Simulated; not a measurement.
# C2H2 (SMILES C#C), step by step

Wanted: a series of 44 runs (HF/STO-3G, UHF/STO-3G, HF/3-21G, UHF/3-21G, HF/6-31G*, UHF/6-31G*, B3LYP/6-31G*, UB3LYP/6-31G*, and more) of C2H2. 

Program for the calculation: unnamed code.

**Measured values to compare with.**

NIST CCCBDB quotes, for the gas: vertical ionisation energy 11.49 eV; adiabatic ionisation energy 11.4 eV.

How close the calculation comes is told below.

## 1. The system as given

The species is C2H2 (4 atoms), meant as a singlet with charge 0. As SMILES, `C#C`. The shape is that of a PBE0-D4/def2-TZVP optimisation. The run starts from this shape.

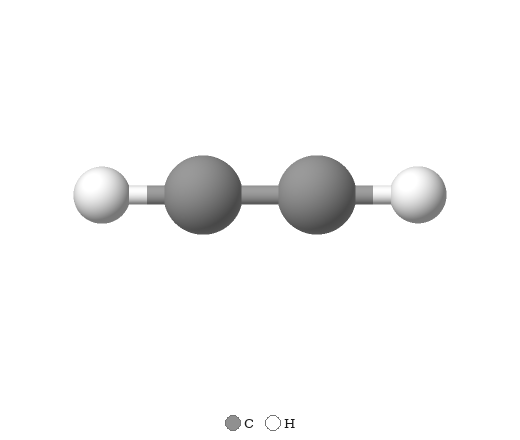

Viewed from a chosen angle; carbon grey, hydrogen white.

## 2. A geometry optimisation at HF/STO-3G (run 1)

The input, input.yaml:

```yaml
crystal:
  periodic: [false, false, false]
  atoms:
    - {symbol: C, position_ang: [0.155500, -0.542100, 0.200400]}
    - {symbol: C, position_ang: [-0.155500, 0.542100, -0.200400]}
    - {symbol: H, position_ang: [0.432200, -1.506500, 0.556900]}
    - {symbol: H, position_ang: [-0.432200, 1.506500, -0.556900]}
basis:
  gaussian:
    orbitals: STO-3G
magnetization:
  spin_polarized: false
  initial_magnetization: 0
hamiltonian:
  xc: hf
relax:
  f_tol: 0.002
output: {orbitals: {seedname: orbitals}}
```

Started as:

```bash
$ dft run input.yaml --threads 1 --pin off --max-ram 3480MiB --events-out events.jsonl --progress --plain --runs-dir runs
```

Standard output (excerpt; [...] marks lines left out):

```text
Warning: RAYON_NUM_THREADS=1 ignored (pool sized by the plan → 1); use --threads N
[...]
Functional definition: HF
  name "HF"
[...]
168 factors; integrals over basis functions are off by at most 1.2e-5 eV
[...]
mean field -2064.09108268 eV, -75.8539481974 hartree, gradient 4.8e-5 eV, S^2 0.000000; 0 other end points of the search recorded, 0 dependent functions left out
[...]
reference -2064.09108268 eV, -75.8539481974 hartree; 7, 7 occupied and 5, 5 virtual orbitals, 168 factors
relax step   1: F+E_penalty+E_count = -2064.09108268 eV  Δ(F+E_penalty+E_count) = +0.000e0 eV  max|allowed force component| = 3.926e0 eV/Å  Δτ_max = 0.0000 Å  (21 SCF iters, accepted)
[...]
relax step   4: F+E_penalty+E_count = -2064.15364222 eV  Δ(F+E_penalty+E_count) = -7.597e-6 eV  max|allowed force component| = 1.760e-2 eV/Å  Δτ_max = 0.0004 Å  (19 SCF iters, accepted)
[...]
relax step   5: F+E_penalty+E_count = -2064.15364482 eV  Δ(F+E_penalty+E_count) = -2.600e-6 eV  max|allowed force component| = 1.391e-4 eV/Å  Δτ_max = 0.0002 Å  (19 SCF iters, accepted)
168 factors; integrals over basis functions are off by at most 1.2e-5 eV
mean field -2064.15364482 eV, -75.8562473137 hartree, gradient 2.1e-5 eV, S^2 0.000000; 1 other end points of the search recorded, 0 dependent functions left out
[...]
reference -2064.15364482 eV, -75.8562473137 hartree; 7, 7 occupied and 5, 5 virtual orbitals, 168 factors
Total energy: -2064.15364482 eV, -75.8562473137 hartree
Atom 0 at     0.151801    -0.529154     0.195611 Å, force     0.000139    -0.000131     0.000028 eV/Å
Atom 1 at    -0.151801     0.529154    -0.195611 Å, force    -0.000139     0.000131    -0.000028 eV/Å
Atom 2 at     0.428647    -1.494134     0.552330 Å, force    -0.000064     0.000098    -0.000029 eV/Å
Atom 3 at    -0.428647     1.494134    -0.552330 Å, force     0.000064    -0.000098     0.000029 eV/Å
Dipole moment:     0.000000    -0.000000     0.000000 e Å
```

Run time: 0.52 s. Hardware: 1 thread of Arm Neoverse V1, shared host.

Steps, from the record of the run:

```tsv
step	energy from the first frame kept (eV)	largest force (eV/Å)
1	0.0000	4.3347
2	-0.0507	2.0556
3	-0.0626	0.0574
4	-0.0626	0.0194
5	-0.0626	0.0002
```

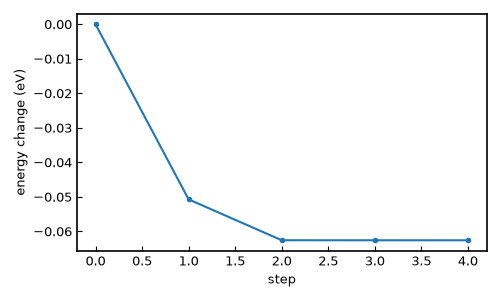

Energy along the run.

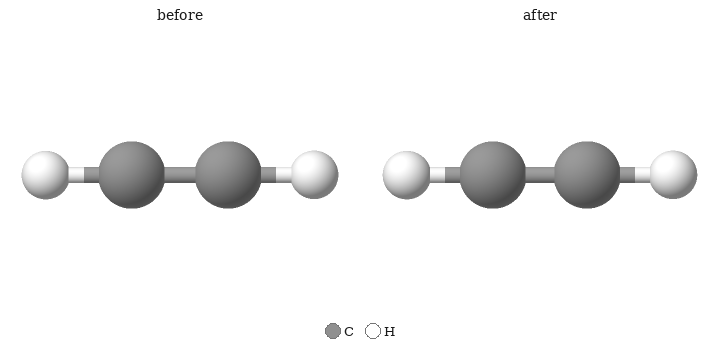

Before and after, at one scale.

After the run. Bond lengths: C1–C2 1.168 Å, C1–H3 1.065 Å, C2–H4 1.065 Å. Angles: C1–C2–H4 180.0°, C2–C1–H3 180.0°.

## 3. The harmonic vibrations at HF/STO-3G (run 2)

The input, in.yaml:

```yaml
crystal:
  periodic: [false, false, false]
  atoms:
    - {symbol: C, position_ang: [0.151801, -0.529154, 0.195611]}
    - {symbol: C, position_ang: [-0.151801, 0.529154, -0.195611]}
    - {symbol: H, position_ang: [0.428647, -1.494134, 0.552330]}
    - {symbol: H, position_ang: [-0.428647, 1.494134, -0.552330]}
basis:
  gaussian:
    orbitals: STO-3G
hamiltonian:
  xc: hf
phonons:
  temperatures: {t_min: 298.15, t_max: 298.15, t_step: 1}
```

Started as:

```bash
$ dft run in.yaml --threads 1 --pin off --max-ram 3480MiB --events-out events.jsonl --progress --plain --runs-dir runs
```

Standard output (excerpt; [...] marks lines left out):

```text
Warning: RAYON_NUM_THREADS=1 ignored (pool sized by the plan → 1); use --threads N
[... 2 set-up lines as earlier in the session ...]
[...]
168 factors; integrals over basis functions are off by at most 1.2e-5 eV
[...]
mean field -2064.15364360 eV, -75.8562472685 hartree, gradient 4.4e-5 eV, S^2 0.000000; 0 other end points of the search recorded, 0 dependent functions left out
[...]
reference -2064.15364360 eV, -75.8562472685 hartree; 7, 7 occupied and 5, 5 virtual orbitals, 168 factors
[...]
168 factors; integrals over basis functions are off by at most 1.2e-5 eV
[...]
mean field -2064.15361389 eV, -75.8562461768 hartree, gradient 1.3e-6 eV, S^2 0.000000; 0 other end points of the search recorded, 0 dependent functions left out
[...]
reference -2064.15361389 eV, -75.8562461768 hartree; 7, 7 occupied and 5, 5 virtual orbitals, 168 factors
[...]
168 factors; integrals over basis functions are off by at most 1.2e-5 eV
[...]
reference -2064.15348377 eV, -75.8562413949 hartree; 7, 7 occupied and 5, 5 virtual orbitals, 168 factors
[...]
168 factors; integrals over basis functions are off by at most 1.2e-5 eV
[...]
mean field -2064.15348453 eV, -75.8562414230 hartree, gradient 1.1e-6 eV, S^2 0.000000; 0 other end points of the search recorded, 0 dependent functions left out
[...]
reference -2064.15348453 eV, -75.8562414230 hartree; 7, 7 occupied and 5, 5 virtual orbitals, 168 factors
Total energy: -2064.15364360 eV, -75.8562472685 hartree
Atom 0 at     0.151801    -0.529154     0.195611 Å, force     0.000110    -0.000042     0.000000 eV/Å
Atom 1 at    -0.151801     0.529154    -0.195611 Å, force    -0.000110     0.000042    -0.000000 eV/Å
Atom 2 at     0.428647    -1.494134     0.552330 Å, force    -0.000061     0.000093    -0.000029 eV/Å
Atom 3 at    -0.428647     1.494134    -0.552330 Å, force     0.000061    -0.000093     0.000029 eV/Å
Dipole moment:     0.000000    -0.000000    -0.000000 e Å
Vibrations: 945.40 945.40 988.83 988.83 2496.46 3851.73 4022.97 cm⁻¹, zero-point energy 0.882744 eV
```

Wall time 0.68 s (1 thread of Arm Neoverse V1, shared host).

Runs 3 to 16 aren't shown in full; the table further down has their settings and results.

## 4. A structure relaxation at PBE/def2-SVP (run 17)

The input, input.yaml:

```yaml
crystal:
  periodic: [false, false, false]
  atoms:
    - symbol: C
      position_ang: [0.155500, -0.542100, 0.200400]
    - symbol: C
      position_ang: [-0.155500, 0.542100, -0.200400]
    - symbol: H
      position_ang: [0.432200, -1.506500, 0.556900]
    - symbol: H
      position_ang: [-0.432200, 1.506500, -0.556900]
basis:
  gaussian:
    orbitals: def2-SVP
hamiltonian:
  xc: {name: PBE}
relax:
  f_tol: 0.002
output: {orbitals: {seedname: orbitals}}
```

Started as:

```bash
$ dft run input.yaml --threads 1 --pin off --max-ram 3480MiB --events-out events.jsonl --progress --plain --runs-dir runs
```

Standard output (excerpt; [...] marks lines left out):

```text
Warning: RAYON_NUM_THREADS=1 ignored (pool sized by the plan → 1); use --threads N
[...]
Functional definition: PBE
  name "PBE"
[...]
432 factors; their error is unknown
[...]
mean field -2099.66183549 eV, -77.1611492524 hartree, gradient 2.4e-5 eV, S^2 0.000000; 0 other end points of the search recorded, 0 dependent functions left out
[...]
reference -2099.66185543 eV, -77.1611499852 hartree; 7, 7 occupied and 31, 31 virtual orbitals, 432 factors
relax step   1: F+E_penalty+E_count = -2099.66183549 eV  Δ(F+E_penalty+E_count) = +0.000e0 eV  max|allowed force component| = 1.628e0 eV/Å  Δτ_max = 0.0000 Å  (22 SCF iters, accepted)
[...]
relax step   2: F+E_penalty+E_count = -2099.69957983 eV  Δ(F+E_penalty+E_count) = -3.774e-2 eV  max|allowed force component| = 1.983e-1 eV/Å  Δτ_max = 0.0246 Å  (24 SCF iters, accepted)
[...]
relax step   3: F+E_penalty+E_count = -2099.70018213 eV  Δ(F+E_penalty+E_count) = -6.023e-4 eV  max|allowed force component| = 1.554e-3 eV/Å  Δτ_max = 0.0035 Å  (25 SCF iters, accepted)
432 factors; their error is unknown
[...]
mean field -2099.70018213 eV, -77.1625584653 hartree, gradient 9.0e-6 eV, S^2 0.000000; 1 other end points of the search recorded, 0 dependent functions left out
[...]
reference -2099.70020234 eV, -77.1625592080 hartree; 7, 7 occupied and 31, 31 virtual orbitals, 432 factors
Total energy: -2099.70020234 eV, -77.1625592080 hartree
Atom 0 at     0.158456    -0.552389     0.204203 Å, force    -0.000317     0.001554    -0.000601 eV/Å
Atom 1 at    -0.158456     0.552389    -0.204203 Å, force     0.000317    -0.001554     0.000601 eV/Å
Atom 2 at     0.439515    -1.532002     0.566328 Å, force     0.000394    -0.001537     0.000578 eV/Å
Atom 3 at    -0.439515     1.532002    -0.566328 Å, force    -0.000394     0.001537    -0.000578 eV/Å
Dipole moment:     0.000000    -0.000000     0.000000 e Å
```

Run time: 1.7 s. Hardware: 1 thread of Arm Neoverse V1, shared host.

The path in brief:

```tsv
step	energy from the first frame kept (eV)	largest force (eV/Å)
1	0.0000	1.7979
2	-0.0377	0.2189
3	-0.0383	0.0017
```

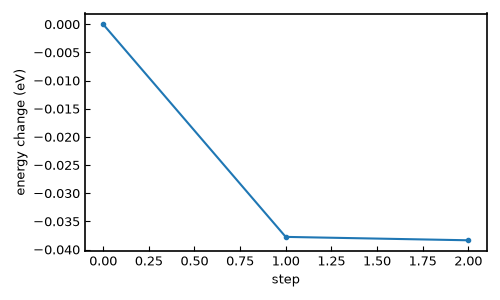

Energy along the run.

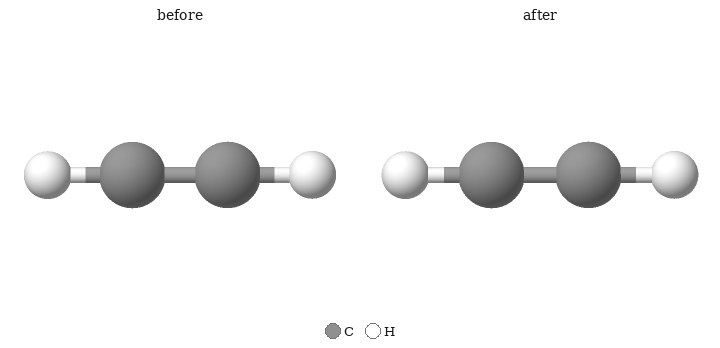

Before and after, at one scale.

After the run. Bond lengths: C1–C2 1.220 Å, C1–H3 1.082 Å, C2–H4 1.082 Å. Angles: C1–C2–H4 180.0°, C2–C1–H3 180.0°.

Runs 18 to 43 aren't shown in full; the table further down has their settings and results.

## 5. Vibrational wavenumbers at CCSD(T)/def2-TZVP (run 44)

The input, job.yaml:

```yaml
basis:
  gaussian: {orbitals: def2-TZVP}
crystal:
  periodic: [false, false, false]
  atoms:
    - {symbol: C, position_ang: [0.157170, -0.547907, 0.202546]}
    - {symbol: C, position_ang: [-0.157170, 0.547907, -0.202546]}
    - {symbol: H, position_ang: [0.434270, -1.513720, 0.559569]}
    - {symbol: H, position_ang: [-0.434270, 1.513720, -0.559569]}
correlation: {method: ccsd_t}
accuracy: high
scf: {omitted_lower_state_checks: [cluster_reference]}
phonons: {temperatures: {t_min: 298.15, t_max: 298.15, t_step: 1}}
```

Started as:

```bash
$ dft run job.yaml --threads 1 --pin off --max-ram 3480MiB --events-out events.jsonl --progress --plain --runs-dir runs
```

Standard output (excerpt; [...] marks lines left out):

```text
Warning: RAYON_NUM_THREADS=1 ignored (pool sized by the plan → 1); use --threads N
[... 2 set-up lines as earlier in the session ...]
[...]
1178 factors; integrals over basis functions are off by at most 1.9e-9 eV
[...]
mean field -2091.20341561 eV, -76.8503080550 hartree, gradient 2.7e-8 eV, S^2 0.000000; 0 other end points of the search recorded, 0 dependent functions left out
2 core orbitals not correlated: weight in the atoms' cores, before any rotation towards them, 1.000 or more for the frozen orbitals, at most 0.000 for the correlated occupied ones
reference -2091.20341561 eV, -76.8503080550 hartree; 5, 5 occupied and 67, 67 virtual orbitals, 1178 factors
second order -8.29824196 eV of doubles, -0.00000000 eV of singles
cycle   1  -8.31604414 eV  change   -1.8e-2 eV  update   7.3e-2
[...]
perturbative correction -0.44005438 eV, -0.0161717003 hartree
[...]
1178 factors; integrals over basis functions are off by at most 1.9e-9 eV
[...]
reference -2091.20214365 eV, -76.8502613113 hartree; 5, 5 occupied and 67, 67 virtual orbitals, 1178 factors
second order -8.29915614 eV of doubles, -0.00000000 eV of singles
[...]
cycle  21  -8.64994348 eV  change   5.8e-10 eV  update  7.0e-10
perturbative correction -0.44021483 eV, -0.0161775968 hartree
[...]
Total energy: -2100.29242509 eV, -77.1843229928 hartree
Atom 0 at     0.157170    -0.547907     0.202546 Å, force     0.000058     0.000146    -0.000076 eV/Å
Atom 1 at    -0.157170     0.547907    -0.202546 Å, force    -0.000058    -0.000146     0.000076 eV/Å
Atom 2 at     0.434270    -1.513720     0.559569 Å, force    -0.000024    -0.000043     0.000024 eV/Å
Atom 3 at    -0.434270     1.513720    -0.559569 Å, force     0.000024     0.000043    -0.000024 eV/Å
Dipole moment:    -0.000000     0.000000    -0.000000 e Å
Vibrations: 556.57 556.57 749.87 749.87 2000.00 3404.32 3494.89 cm⁻¹, zero-point energy 0.713660 eV
Checks for a lower state left out: cluster_reference
```

Wall time 3.1 min (1 thread of Arm Neoverse V1, shared host); peak memory 0.42 GiB.

## 6. All runs side by side

```tsv
run	level	task	walk f tol	partner	energy (Eh)	dipole moment (D)	wall time
1	HF/STO-3G	optimise	0.002	base	-75.856247	0.00	0.52 s
2	HF/STO-3G	frequencies	–	base	-75.856247	0.00	0.68 s
3	UHF/STO-3G	energy	–	cation	-75.518103	–	0.08 s
4	UHF/STO-3G	optimise	–	cation	-75.535522	–	0.74 s
5	HF/3-21G	optimise	0.002	base	-76.395953	0.00	0.54 s
6	HF/3-21G	frequencies	–	base	-76.395956	0.00	0.97 s
7	UHF/3-21G	energy	–	cation	-76.020660	–	0.18 s
8	UHF/3-21G	optimise	–	cation	-76.025542	–	0.85 s
9	HF/6-31G* (Cartesian functions)	optimise	0.002	base	-76.817826	0.00	0.93 s
10	HF/6-31G* (Cartesian functions)	frequencies	–	base	-76.817826	0.00	1.9 s
11	UHF/6-31G* (Cartesian functions)	energy	–	cation	-76.458524	–	0.36 s
12	UHF/6-31G* (Cartesian functions)	optimise	–	cation	-76.462872	–	1.6 s
13	B3LYP/6-31G* (Cartesian functions)	optimise	0.002	base	-77.325646	0.00	2.3 s
14	B3LYP/6-31G* (Cartesian functions)	frequencies	–	base	-77.325646	0.00	4.5 s
15	UB3LYP/6-31G* (Cartesian functions)	energy	–	cation	-76.917590	–	2.9 s
16	UB3LYP/6-31G* (Cartesian functions)	optimise	–	cation	-76.921978	–	25 s
17	PBE/def2-SVP	optimise	0.002	base	-77.162559	0.00	1.7 s
18	PBE/def2-SVP	frequencies	–	base	-77.162559	0.00	3.9 s
19	UPBE/def2-SVP	energy	–	cation	-76.746763	–	3.9 s
20	UPBE/def2-SVP	optimise	–	cation	-76.751041	–	29 s
21	MP2/6-31G* (Cartesian functions)	optimise	0.002	base	-77.066793	0.00	1.2 s
22	MP2/6-31G* (Cartesian functions)	frequencies	–	base	-77.066793	0.00	2.5 s
23	UMP2/6-31G* (Cartesian functions)	energy	–	cation	-76.660620	–	0.34 s
24	UMP2/6-31G* (Cartesian functions)	optimise	–	cation	-76.663925	–	1.5 s
25	BLYP/cc-pVTZ	optimise	0.002	base	-77.331576	0.00	4.5 s
26	BLYP/cc-pVTZ	frequencies	–	base	-77.331576	0.00	7.5 s
27	UBLYP/cc-pVTZ	energy	–	cation	-76.918445	–	8.4 s
28	UBLYP/cc-pVTZ	optimise	–	cation	-76.922780	–	53 s
29	wB97M-V/def2-TZVPD	optimise	0.002	base	-77.324515	0.00	18 s
30	wB97M-V/def2-TZVPD	frequencies	–	base	-77.324515	0.00	32 s
31	r2SCAN/def2-TZVP	optimise	0.002	base	-77.306268	0.00	5.4 s
32	r2SCAN/def2-TZVP	frequencies	–	base	-77.306268	0.00	11 s
33	U-r2SCAN/def2-TZVP	energy	–	cation	-76.892947	–	6.9 s
34	U-r2SCAN/def2-TZVP	optimise	–	cation	-76.897325	–	33 s
35	wB97X-V/def2-TZVP	optimise	0.002	base	-77.331737	0.00	11 s
36	wB97X-V/def2-TZVP	frequencies	–	base	-77.331737	0.00	23 s
37	U-wB97X-V/def2-TZVP	energy	–	cation	-76.916404	–	21 s
38	U-wB97X-V/def2-TZVP	optimise	–	cation	-76.920816	–	1.7 min
39	B3LYP-D4/def2-TZVP	optimise	0.002	base	-77.366257	0.00	3.6 s
40	B3LYP-D4/def2-TZVP	frequencies	–	base	-77.366257	0.00	8.1 s
41	UB3LYP-D4/def2-TZVP	energy	–	cation	-76.947886	–	8.4 s
42	UB3LYP-D4/def2-TZVP	optimise	–	cation	-76.952175	–	77 s
43	CCSD(T)/def2-TZVP	optimise	0.002	base	-77.184323	0.00	91 s
44	CCSD(T)/def2-TZVP	frequencies	–	base	-77.184323	0.00	3.1 min
```

## 7. Outcome

```
                                                                                  quantity         value
                                                   run 44, CCSD(T)/def2-TZVP: total energy  -77.18432 Eh
                             run 44, CCSD(T)/def2-TZVP: dipole moment (correlated density)        0.00 D
                    run 44, CCSD(T)/def2-TZVP: correlation energy (2 core orbitals frozen)    -334.0 mEh
                                                 run 44, CCSD(T)/def2-TZVP: (T) correction    -16.17 mEh
                                                  run 44, CCSD(T)/def2-TZVP: T1 diagnostic         0.013
                                       run 44, CCSD(T)/def2-TZVP: largest force on an atom    0.000 eV/Å
                                     run 44, CCSD(T)/def2-TZVP: lowest harmonic wavenumber      557 cm⁻¹
                                    run 44, CCSD(T)/def2-TZVP: highest harmonic wavenumber     3495 cm⁻¹
                                              run 44, CCSD(T)/def2-TZVP: zero-point energy   68.9 kJ/mol
                          vertical ionisation energy (to the doublet cation), B3LYP/6-31G*     11.104 eV
                          vertical ionisation energy (to the doublet cation), PBE/def2-SVP     11.314 eV
                      vertical ionisation energy (to the doublet cation), r2SCAN/def2-TZVP     11.247 eV
                     vertical ionisation energy (to the doublet cation), wB97X-V/def2-TZVP     11.302 eV
         adiabatic ionisation energy (to the doublet cation, no zero-point term), HF/3-21G     10.079 eV
     adiabatic ionisation energy (to the doublet cation, no zero-point term), PBE/def2-SVP     11.198 eV
       adiabatic ionisation energy (to the doublet cation, no zero-point term), MP2/6-31G*     10.963 eV
adiabatic ionisation energy (to the doublet cation, no zero-point term), wB97X-V/def2-TZVP     11.182 eV
```

At B3LYP/6-31G*: the vertical ionisation energy comes to 11.10 eV (256 kcal/mol). The measured vertical value is 11.49 eV (NIST CCCBDB): this level is 0.39 eV (3 %) too low. At PBE/def2-SVP: the vertical ionisation energy comes to 11.31 eV (1092 kJ/mol). The measured vertical value is 11.49 eV (NIST CCCBDB): this level is 0.18 eV (1.5 %) too low. At r2SCAN/def2-TZVP: removing an electron at fixed nuclei costs 11.25 eV (1085 kJ/mol). The measured vertical value is 11.49 eV (NIST CCCBDB): this level is 0.24 eV (2.1 %) too low. Totals of different functionals can't be ranked against each other. In runs 1, 2, 3, 4 the basis is minimal, so the values are rough. All runs together took 13 min, the longest 3.1 min.
